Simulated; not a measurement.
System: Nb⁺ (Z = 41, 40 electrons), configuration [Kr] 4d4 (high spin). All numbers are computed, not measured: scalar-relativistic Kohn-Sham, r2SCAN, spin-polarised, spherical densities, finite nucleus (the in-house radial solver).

```
Z 41
configuration [Kr] 4d4
relativity scalar-relativistic
functional r2scan,r2scan
spin polarised
nucleus finite rms 4.324 fm
c 137.035999084
```

Wanted: the electron density ρ(r) on a logarithmic scale.

The density falls from 58000 electrons/bohr³ at the inner end (r = 0.0012 bohr) to 0.001 at r = 4.01 bohr, a common measure of the size of an atom or ion. The highest occupied orbital, 4d up (⟨r⟩ = 2.01 bohr, −10.2 eV), is also the most diffuse and sets the fall-off far out: over the last part drawn ln ρ falls by 1.8 per bohr, against 2√(−2ε) = 1.7 for the pure exponential. The steps in the slope mark the shells; the radial density has its minima at 0.051, 0.23 and 0.89 bohr.

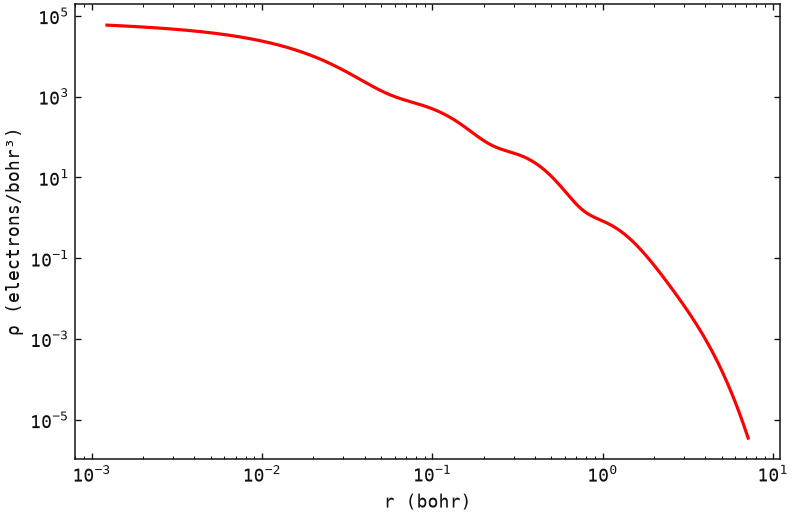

The run behind this took 0.22 s of wall time on one thread (processor not recorded).
